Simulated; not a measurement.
# CoO: a series of runs

A sequence of runs on CoO, in the order made. Open shells can settle in several states, so each run is read by itself.

Method: DFT PBEsol, scalar-relativistic, plane waves, PAW.

2 further runs of the same task are left out: 2 set aside as unsound or not needed.

**1. The structure to begin with**

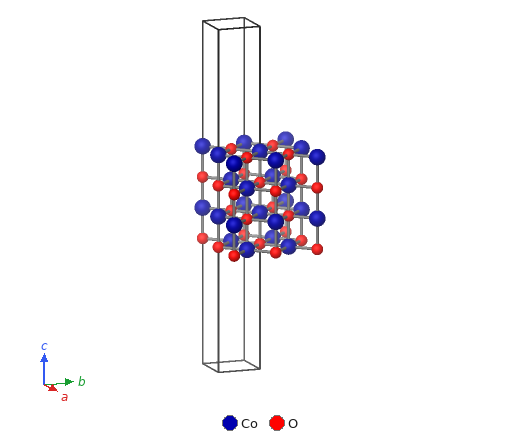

Start, viewed slightly off an axis; cobalt blue, oxygen red. 2×2×1 cells are drawn. Atoms on the faces are drawn again on the opposite ones.

As a file:

```xyz
8
Lattice="2.9465 0.0000 0.0000 0.0000 2.9465 0.0000 0.0000 0.0000 23.2504" Properties=species:S:1:pos:R:3 pbc="T T T"
Co    1.4732    1.4732    8.5000
O     0.0000    0.0000    8.5000
Co    0.0000    0.0000   10.5835
O     1.4732    1.4732   10.5835
Co    1.4732    1.4732   12.6669
O     0.0000    0.0000   12.6669
Co    0.0000    0.0000   14.7504
O     1.4732    1.4732   14.7504
```

**2. Clean slab, lower half held**

The input, input.yaml:

```yaml
crystal:
  lattice:
    - [2.9464519542, 0.0, 0.0]
    - [0.0, 2.9464519542, 0.0]
    - [0.0, 0.0, 23.2503684717]
  atoms:
    - { symbol: Co, position: [0.5, 0.5, 0.365585604], spin: 2.57 }
    - { symbol: O, position: [0.0, 0.0, 0.365585604], spin: 0.32 }
    - { symbol: Co, position: [0.0, 0.0, 0.4551952013], spin: 2.57 }
    - { symbol: O, position: [0.5, 0.5, 0.4551952013], spin: 0.32 }
    - { symbol: Co, position: [0.5, 0.5, 0.5448047987], spin: 2.57 }
    - { symbol: O, position: [0.0, 0.0, 0.5448047987], spin: 0.32 }
    - { symbol: Co, position: [0.0, 0.0, 0.634414396], spin: 2.57 }
    - { symbol: O, position: [0.5, 0.5, 0.634414396], spin: 0.32 }
basis:
  ecutwfc: 420
kpoints:
  mp_grid: { grid: [10, 10, 1] }
hamiltonian:
  xc: pbesol
scf:
  occupations: { method: gaussian, width: 0.1 }
output:
  forces: true
  eigenvalues: true
  populations: true
  write_density: true
  write_potential: true
  elf: true
  volumetric_format: npy
magnetization:
  spin_polarized: true
relax:
  adjacent_minimum: "off"
  f_tol: 0.03
  max_steps: 70
  constraints: [{ sites: [0, 1, 2, 3] }]
efield:
  axis: 3
  dipole_correction: true
  ramp_width: 0.04
```

The run is started by

```sh
dft run input.yaml --threads 2 --pin off --max-ram 5120MiB --backend cpu --events-out ev --progress --plain --runs-dir out
```

Output:

```text
Warning: RAYON_NUM_THREADS=2 ignored (pool sized by the plan → 2); use --threads N
Engine: dft, aarch64-unknown-linux-gnu
Pseudopotentials: kind: paw
Pseudopotential: Co, paw, valence charge 17, recommended cutoff 420 eV (normal), Co.paw
Pseudopotential: O, paw, valence charge 6, recommended cutoff 420 eV (normal), O.paw
Functional definition: PBEsol
  exchange = pbesol_x
  correlation = pbesol_c
Crystal: 8 atoms, lattice volume = 201.850 Å³
Basis set: ecut = 420 eV, 3857 PW (Γ), exchange–correlation on 40×40×320 points (8 copies of the dense FFT grid, shifted against one another)
Bands: 63, of which v1, the nominal top of the filled ones, is band 46 counted from 1 (45 counted from 0)
Symmetry: 8 space group operations
k-points: 21 of 100
Non-local potential: Co, projectors of the file, l = 0: 3, l = 1: 2, l = 2: 3, l = 3: 1
Non-local potential: O, projectors of the file, l = 0: 2, l = 1: 2, l = 2: 1
PAW form: soft (Blöchl's): semilocal exchange-correlation on the pseudo side does not see the compensation charge
PAW frozen core: Co, regenerated for the run's functional, and the local potential with it (the file was generated under x = pbe(κ = 0.804, μ = 0.2195149727645171), c = pbe(β = 0.06672455060314922))
PAW frozen core: O, regenerated for the run's functional, and the local potential with it (the file was generated under x = pbe(κ = 0.804, μ = 0.2195149727645171), c = pbe(β = 0.06672455060314922))
PAW one-centre angular grid: Co, 590 points (default); XC on 64 Gauss nodes
PAW one-centre angular grid: O, 110 points (default); XC on 64 Gauss nodes
Initial density: superposition of atomic densities (neutral atoms: chi_scale 0, normalization atom)
Starting moments: Σ|m| = 11.56 μB on 8 of 8 sites
Initial wavefunctions: pseudopotential atomic-orbital guess
Functional: x = pbesol(κ = 0.804, μ = 0.12345679012345678), c = pbesol(β = 0.046)
SCF iter   1: F=—  HF=-22596.828925 eV  |F-HF|=—  |Δ(HF+E_count)|=         —  Δρ=3.06e-2 (↑2.88e-2 ↓3.06e-2)  dr2=3.10e0  dr2_m=9.81e-1  M=11.619 μB ∫|m|=11.630 μB  β_m=1.00  ethr=3.10e-3  p=0.000 e·Å  D=1.03e-13 V/Å  ΔV_dip=-0.00 eV  dr2_dipole=3.14e-7  V_vac-E_F(+/−)=5.56/5.56 eV  ⟨swp⟩=9.9  Hψ=12704  notcnv=0  defer=33
Mixer restart at iter 1: flushing history
efield: sawtooth ramp at fractional position 0.9800 (placed from the atoms, in the widest stretch of the axis that holds none; the zero of the levels goes with the place), width 0.0400; the density the first Hamiltonian is built on has a dipole p = 0.000 e·Å; the dipole correction subtracts the counter field D = 1.03e-13 V/Å, which shifts the + side's vacuum level by -0.00 eV against the − side's; the planar-averaged density in the ramp window peaks in size at 1.9e-5 e/Å³
preconditioner: auto → LDOS  [metal: Δε(μ)=0.010 eV  Ē_g=10.875 eV  σ=0.100 eV  W_gap=0.05  n_scr=52 (ndim 8)  ℏωp=20.2 eV  f_vac=0.586  D(μ)=13.78/eV (n_scr^D=162)]
spin=Collinear: LDOS preconditioning applied to the charge; magnetization (m = ρ↑ − ρ↓) channel mixes plain (no charge-response kernel on spin).
SCF iter   2: F=—  HF=-22602.240453 eV  |F-HF|=—  |Δ(HF+E_count)|=    5.41e0  Δρ=1.39e-2 (↑1.33e-2 ↓1.39e-2)  dr2=1.35e0  dr2_m=1.12e-2  M=11.546 μB ∫|m|=11.588 μB  β_m=0.38  ethr=3.10e-3  p=-0.000 e·Å  D=-3.02e-5 V/Å  ΔV_dip=0.00 eV  dr2_dipole=1.61e-7  V_vac-E_F(+/−)=5.00/5.00 eV  ⟨swp⟩=2.3  Hψ=4232  notcnv=0  defer=320
density mixer auto → msr1: a metal under ldos (density of states about μ 3.43 of a free-electron gas's, 52 screened modes)
SCF iter   3: F=—  HF=-22606.778954 eV  |F-HF|=—  |Δ(HF+E_count)|=    4.54e0  Δρ=1.37e-2 (↑1.37e-2 ↓7.02e-3)  dr2=2.82e-1  dr2_m=1.10e-1  M=11.515 μB ∫|m|=11.586 μB  β_m=0.68  ethr=1.47e-3  p=-0.000 e·Å  D=-3.25e-5 V/Å  ΔV_dip=0.00 eV  dr2_dipole=5.52e-8  V_vac-E_F(+/−)=4.48/4.48 eV  ⟨swp⟩=2.5  Hψ=4293  notcnv=0  defer=320
SCF iter   4: F=—  HF=-22608.305132 eV  |F-HF|=—  |Δ(HF+E_count)|=         —  Δρ=4.48e-3 (↑3.07e-3 ↓4.48e-3)  dr2=4.11e-2  dr2_m=9.83e-3  M=11.488 μB ∫|m|=11.552 μB  β_m=0.68  ethr=3.06e-4  p=-0.000 e·Å  D=-6.13e-6 V/Å  ΔV_dip=0.00 eV  dr2_dipole=2.75e-10  V_vac-E_F(+/−)=4.17/4.17 eV  ⟨swp⟩=2.4  Hψ=4834  notcnv=0  defer=320
SCF iter   5: F=—  HF=-22608.339532 eV  |F-HF|=—  |Δ(HF+E_count)|=   3.44e-2  Δρ=1.60e-3 (↑1.46e-3 ↓1.60e-3)  dr2=5.82e-3  dr2_m=1.35e-3  M=11.495 μB ∫|m|=11.563 μB  β_m=0.67  ethr=4.47e-5  p=0.000 e·Å  D=1.41e-5 V/Å  ΔV_dip=-0.00 eV  dr2_dipole=1.13e-7  V_vac-E_F(+/−)=4.02/4.02 eV  ⟨swp⟩=2.8  Hψ=5451  notcnv=0  defer=320
SCF iter   6: F=—  HF=-22608.339364 eV  |F-HF|=—  |Δ(HF+E_count)|=   1.69e-4  Δρ=1.06e-3 (↑5.92e-4 ↓1.06e-3)  dr2=1.33e-3  dr2_m=5.91e-4  M=11.490 μB ∫|m|=11.558 μB  β_m=0.81  ethr=6.32e-6  p=0.000 e·Å  D=1.40e-6 V/Å  ΔV_dip=-0.00 eV  dr2_dipole=8.00e-9  V_vac-E_F(+/−)=4.00/4.00 eV  ⟨swp⟩=2.6  Hψ=5462  notcnv=0  defer=320
SCF iter   7: F=—  HF=-22608.339833 eV  |F-HF|=—  |Δ(HF+E_count)|=   4.69e-4  Δρ=8.34e-4 (↑1.96e-4 ↓8.34e-4)  dr2=6.30e-4  dr2_m=4.08e-4  M=11.490 μB ∫|m|=11.558 μB  β_m=0.90  ethr=1.45e-6  p=0.000 e·Å  D=4.38e-6 V/Å  ΔV_dip=-0.00 eV  dr2_dipole=7.05e-9  V_vac-E_F(+/−)=3.97/3.97 eV  ⟨swp⟩=2.5  Hψ=4539  notcnv=0  defer=320
SCF iter   8: F=—  HF=-22608.340169 eV  |F-HF|=—  |Δ(HF+E_count)|=   3.36e-4  Δρ=1.80e-4 (↑1.18e-4 ↓1.80e-4)  dr2=4.73e-5  dr2_m=1.44e-5  M=11.490 μB ∫|m|=11.558 μB  β_m=0.90  ethr=6.85e-7  p=-0.000 e·Å  D=-1.61e-6 V/Å  ΔV_dip=0.00 eV  dr2_dipole=1.70e-12  V_vac-E_F(+/−)=3.94/3.94 eV  ⟨swp⟩=2.0  Hψ=4349  notcnv=0  defer=320
SCF iter   9: F=—  HF=-22608.340208 eV  |F-HF|=—  |Δ(HF+E_count)|=   3.98e-5  Δρ=6.05e-5 (↑4.69e-5 ↓6.05e-5)  dr2=8.26e-6  dr2_m=1.47e-6  M=11.490 μB ∫|m|=11.558 μB  β_m=0.86  ethr=5.14e-8  p=-0.000 e·Å  D=-2.73e-7 V/Å  ΔV_dip=0.00 eV  dr2_dipole=5.05e-10  V_vac-E_F(+/−)=3.94/3.94 eV  ⟨swp⟩=2.5  Hψ=4649  notcnv=0  defer=320
SCF iter  10: F=-22608.340207 eV  HF=-22608.340210 eV  |F-HF|=2.60e-6  |Δ(HF+E_count)|=   1.18e-6  Δρ=4.36e-5 (↑1.45e-5 ↓4.36e-5)  dr2=3.82e-6  dr2_m=6.97e-7  M=11.490 μB ∫|m|=11.558 μB  ethr=8.97e-9  p=-0.000 e·Å  D=-2.38e-7 V/Å  ΔV_dip=0.00 eV  dr2_dipole=3.41e-9  V_vac-E_F(+/−)=3.94/3.94 eV  ⟨swp⟩=20.7  Hψ=27425  notcnv=0
SCF 1 converged in 10 iterations: F = -22608.340207 eV  dr2 = 3.82e-6
relax step   1: F+E_penalty+E_count = -22608.34020702 eV  Δ(F+E_penalty+E_count) = +0.000e0 eV  max|allowed force component| = 3.833e-1 eV/Å  Δτ_max = 0.0000 Å  (10 SCF iters, dr2 threshold 2.25e-5 eV, accepted)
[... from here on, the SCF cycles and remarks between the steps are left out ...]
relax step   2: F+E_penalty+E_count = -22608.35278855 eV  Δ(F+E_penalty+E_count) = -1.258e-2 eV  max|allowed force component| = 3.446e-1 eV/Å  Δτ_max = 0.0217 Å  (7 SCF iters, dr2 threshold 9.18e-6 eV, accepted)
relax step   3: F+E_penalty+E_count = -22608.38462076 eV  Δ(F+E_penalty+E_count) = -3.183e-2 eV  max|allowed force component| = 5.714e-1 eV/Å  Δτ_max = 0.1351 Å  (11 SCF iters, dr2 threshold 7.42e-6 eV, accepted)
relax step   4: F+E_penalty+E_count = -22608.40203217 eV  Δ(F+E_penalty+E_count) = -1.741e-2 eV  max|allowed force component| = 1.864e-1 eV/Å  Δτ_max = 0.1916 Å  (8 SCF iters, dr2 threshold 1.00e-4 eV, accepted)
relax step   5: F+E_penalty+E_count = -22608.41108615 eV  Δ(F+E_penalty+E_count) = -9.054e-3 eV  max|allowed force component| = 1.281e-1 eV/Å  Δτ_max = 0.1384 Å  (10 SCF iters, dr2 threshold 3.70e-6 eV, accepted)
relax step   6: F+E_penalty+E_count = -22608.41469326 eV  Δ(F+E_penalty+E_count) = -3.607e-3 eV  max|allowed force component| = 2.359e-2 eV/Å  Δτ_max = 0.0460 Å  (10 SCF iters, dr2 threshold 1.75e-6 eV, accepted)
relax step   7: F+E_penalty+E_count = -22608.41469352 eV  Δ(F+E_penalty+E_count) = -2.629e-7 eV  max|allowed force component| = 2.360e-2 eV/Å  Δτ_max = 0.0000 Å  (2 SCF iters, accepted)
WARN: The output density's exchange-correlation potential varies sharply where the density is thin. Do not read a vacuum level from v_tot or v_xc, or from such a field of the output density. On a cell that repeats whose density bears no net charge and no dipole along the vacuum's axis use v_es (v_loc + v_h of the components); under efield.dipole_correction with no amplitude use v_es + v_field, which holds any external_charges[].barrier, or the levels of the report's work_function block, which leave it out; under a non-zero efield.amplitude the vacuum is tilted and has no level; on a cell that repeats and bears such a dipole with no correction it is tilted too, and efield.dipole_correction with no amplitude gives each side of its ramp a level where efield: is served; in a cell that repeats whose density bears a net charge (total_charge, or a fill off its count) it is curved and has none; of a slab under crystal.periodic whose density bears no net charge use v_es, which has a level on each side, short of where the two are joined; of another it falls or rises all the way out and has none; of a slab beside external_charges read slab_vacuum_level instead, which it has where they leave it neutral. The grid or the basis barely resolves most such structure, and the values can differ between equally converged runs; as a rule a tighter scf.convergence.dr2_threshold does not remove it. Where the density itself ripples (under the LDA too) a higher basis.ecutwfc lessens it. The files hold the spikes' plane waves up to the density's cutoff. Files: v_tot_of_output_density and the like, and their columns of v_z.tsv (output.write_potential); v_xc_of_output_density and the like, and their columns of v_comp_z.tsv (output.write_potential_components). Measured: with its Gaussian average of σ = 0.25 Å subtracted twice, the exchange-correlation potential is over 0.1 eV at 3262 of the grid points where the equally averaged density (valence and model cores) is under 1e-3 e/Å³, and 1.13 eV at the most among them, at an averaged density of 1.2e-7 e/Å³. The input density's (outcome.potential() and, of a run that writes arrays, v_tot and v_xc) is over 0.1 eV, so measured, at 308 points of its own thin density, 1.30 eV at the most. See output.write_potential in the manual, Limitations
WARN: an SCF from ferrimagnetic starting moments (-2.57, 0.32, -2.57, 0.32, 2.57, 0.32, 2.57, 0.32 Bohr magnetons, atom by atom) was not made, by what the run has read of turns of its moments that order reads lower: the deck asks for what bars it, or types moments that do (magnetization.spin_polarized, in the input reference, names some of the keys), or the run goes by scf.lower_state_search: light, the default, which as a rule tries one only behind a close that has lost an order of both signs, or on which an open d or half-filled 4f shell of a PAW file has lost a moment that was set nearer to Hund's than to what is left; or, under a Hubbard U, one that names an f shell that the input leaves bare beside given moments, or a larger moment for a shell of low spin that is given one. standard, with a start from the atoms, tries one behind each close (in a relaxation, ahead of its steps or at their end). To set out from that order, type those moments (crystal.atoms[].spin; where shells were raised to Hund's moment, beside crystal.symmetry.detect: false) under scf.lower_state_search: light. The bands of the close that named these starting moments, or of the one ahead of a search that led to it (under cold or Methfessel-Paxton smearing those of the Gaussian ahead of it) read a cost of -175.40 meV for the turn to them, carried on from a small turn (-175.40 by the pairs of d shells alone)
SCF converged after 2 iterations
Stability not checked: this state was not tested for a lower state beside it, because the mixer in use, unlike msr1, does not test its closes by its own steps (another_mixer; see scf.mixing.algorithm and scf.lower_state_search)
Magnetization: 11.6076 μB (51.8038 up, 40.1962 down)
Absolute magnetization: 11.6946 μB (∫|ρ↑−ρ↓|, with the PAW one-centre terms)
Spin contamination: 0.0364 ħ² per cell (⟨S²⟩ above its minimum at these occupations)
Per-site moments (μB) at R_I (Å): [(2.331600462914675, 0.8594256642780818), (0.2870261581780404, 0.8594256642780818), (2.487687844849133, 0.855918494156147), (0.36550486884024563, 0.8594256642780818), (2.4248765470836484, 0.8335033374903399), (0.3764002144628794, 0.8395928913122457), (2.363903825192965, 0.8395928913122457), (0.32765283470757867, 0.8335033374903399)]
Free energy (F): -22608.414694 eV
Harris-Foulkes:  -22608.414694 eV  (|F-HF|=9.97e-8)
Internal energy: -22608.343483 eV  (E = F + TS)
E sigma→0 (E₀):  -22608.379088 eV
Entropy (-TS):   -0.071210 eV (-8.901 meV/atom)
Fermi energy:    2.711785 eV
Dipole field:    D = -0.019134 V/Å  (p = -0.021344 e·Å, saw-weighted, corrected)
Work function:   Φ+ = 4.4041 eV   Φ− = 3.9592 eV
Levels:          The Fermi level and band energies are counted from a zero that moves with the ramp; work functions are not
--- Per-component energies (eV) ---
  E_band       = -2252.403232
  E_kinetic    = 2469.914976
  E_local      = -156467.385777  (includes V_loc(G=0)·N_el)
  E_nonlocal   = 2061.885896
  E_hartree    = 76479.616995
  E_xc         = -904.878445
  E_vxc        = -1168.857075  (∫ρ·V_xc dr)
  E_paw        = -6552.963276  (= ΣΔE_a)
  E_vpaw       = -2107.258522  (= ΣTr[D̂ρ^β])
  E_aug_tail   = 0.009736  (compensation charges beyond the density's cutoff)
  E_efield     = 0.000204  (sawtooth field / dipole correction)
  E_vefield    = 0.077119  (∫n·V_field dr)
  E_ewald      = 60304.561378
  E_core_change = 0.894829  (= ΣΔE_core)
  E_smearing   = -0.071210  (= −TS)
  E_closure    = -0.000000  (closes the sum)
  Σ components = -22608.414694   (vs F -22608.414694, Δ=0.00e0)
--- Forces (eV/Å), atoms counted from 1 ---
  atom   1  Co    -0.00000000     0.00000000     0.59965304
  atom   2  O      0.00000000     0.00000000    -0.37957447
  atom   3  Co     0.00000000     0.00000000    -0.24507940
  atom   4  O      0.00000000     0.00000000     0.01425612
  atom   5  Co    -0.00000000     0.00000000     0.00515717
  atom   6  O      0.00000000     0.00000000     0.01715546
  atom   7  Co     0.00000000     0.00000000     0.01195898
  atom   8  O      0.00000000     0.00000000    -0.02359814
  max |Σ_I F_I| component: 7.12e-5 eV/Å
--- Band table (eV; the first three rows and the last of 42) ---
  k-point 0 ↑: bands = ["-93.9588", "-93.9251", "-93.9056", "-93.7864", "-57.4689", "-57.4209", "-57.4209", "-57.4172", "-57.2912", "-57.2912", "-57.2853", "-57.2853", "-57.2617", "-57.2617", "-57.2561", "-57.0274", "-17.8431", "-17.2346", "-16.7730", "-16.4990", "-4.7930", "-3.7964", "-3.0012", "-2.0883", "-2.0883", "-1.8627", "-1.6649", "-1.6649", "-1.4611", "-1.4059", "-1.4059", "-1.2755", "-0.9034", "-0.9034", "-0.8310", "-0.6075", "-0.5093", "-0.4771", "-0.4431", "-0.3850", "-0.3850", "-0.2774", "-0.1550", "0.2942", "0.2942", "0.4266", "0.7066", "0.7066", "0.8479", "1.0515", "1.0515", "1.4856", "3.6050", "4.2289", "6.0457", "6.7990", "7.1040", "7.9811", "8.1587", "8.9497", "9.9544", "10.8892", "11.9633"]
[... 3 lines left out ...]
--- Relaxed structure (7 steps of the walk, 7 accepted, 0 SCFs on fresh bases) ---
  F+E_penalty+E_count = -22608.41469352 eV   max|allowed force component| = 2.360e-2 eV/Å
  atoms:
    - { symbol: Co, position: [0.49999999999999994, 0.49999999999999994, 0.36558560399999995] }
    - { symbol: O, position: [0.0, 0.0, 0.36558560399999995] }
    - { symbol: Co, position: [0.0, 0.0, 0.45519520129999996] }
    - { symbol: O, position: [0.49999999999999994, 0.49999999999999994, 0.45519520129999996] }
    - { symbol: Co, position: [0.49999999999999994, 0.49999999999999994, 0.5549010113138677] }
    - { symbol: O, position: [-3.2682188176222115e-35, 0.0, 0.5444391170578352] }
    - { symbol: Co, position: [-5.882793871719981e-34, 0.0, 0.6319808138136924] }
    - { symbol: O, position: [0.49999999999999994, 0.49999999999999994, 0.6418077695422887] }
--- Löwdin populations: 8 sites ---
  site symbol       q [e]    m [muB]
     0     Co     15.9451     2.4191
     1      O      6.9246     0.3696
     2     Co     15.9018     2.5189
     3      O      6.9357     0.4665
     4     Co     15.9714     2.4815
     5      O      6.9295     0.4868
     6     Co     15.9461     2.4527
     7      O      6.9136     0.4305
  spilling = 0.005784 (of n_electrons = 92.000000)
```

Caution: the run may have ended on a state that is not the lowest.

Run time: 4.8 min. Hardware: 2 threads of Arm Neoverse V2, shared host; peak memory 0.7 GiB.

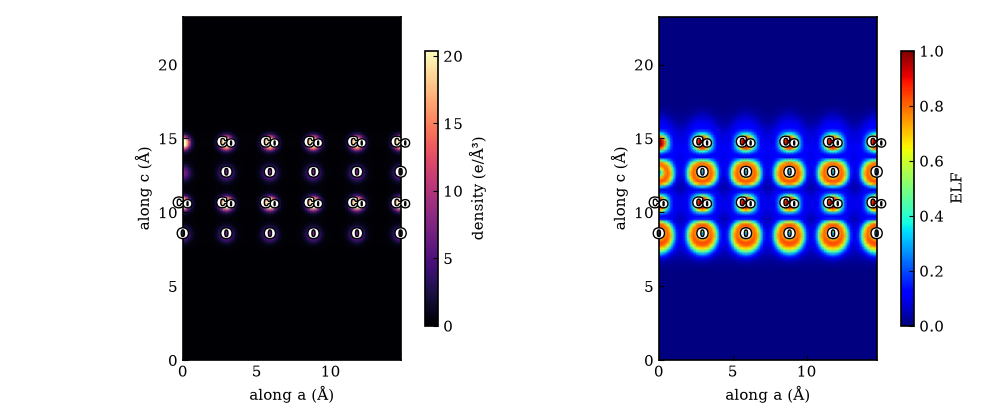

Density (left) and ELF (right) in a lattice plane of the grid's cell (edges 2.95 and 23.25 Å, at 0.000 of the third edge), which holds O and Co. Only atoms in the plane are labelled; the density scale stops at 20.38 e/Å³. Both are smooth fields of the valence electrons: close to the nuclei they are not physical.

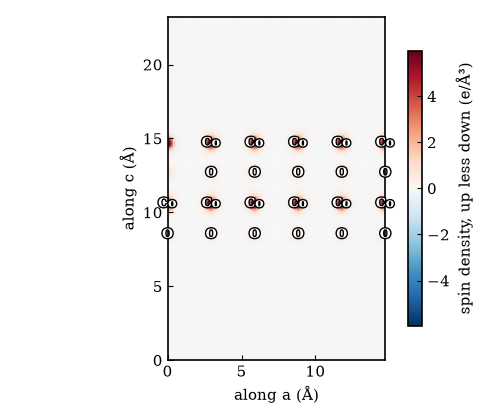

Spin density in a lattice plane of the grid's cell (edges 2.95 and 23.25 Å, at 0.000 of the third edge), which holds O and Co.

The highest ELF values outside the cores: 0.85 in the shell around O, 0.6 Å from O.

(Continued in part 2 of 4.)
